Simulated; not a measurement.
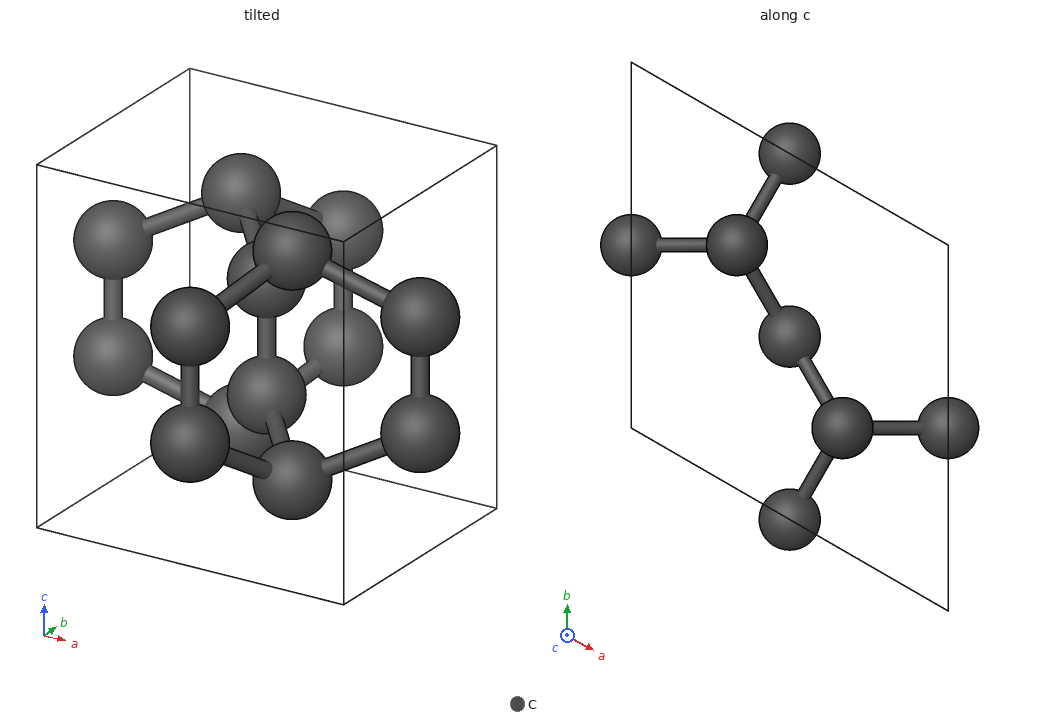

We look at a ball-and-stick model of the crystal slightly off an axis and along the c axis. The box is the conventional unit cell; atoms on or close to its faces, edges and corners are drawn wherever they repeat.

The element is carbon. The structure has P6/mmm (No. 191) symmetry and a primitive hexagonal lattice. The cell holds ten atoms. C takes two kinds of site: 4h with four C in a distorted tetrahedral arrangement; 6i with three C. The bonds build a three-dimensional framework.

The structure comes from a structure as deposited in the Crystallography Open Database. Earlier steps of the study, as a rule a relaxation of our own, may have changed the cell and positions, so they can lie some per cent off the listed ones. It went into a calculation with the program.

At this level of theory the run's own cell isn't at rest (compressed, at 20 GPa and forces up to 4.7 eV/Å), so its distances can differ from those at equilibrium, the more so the softer the solid.
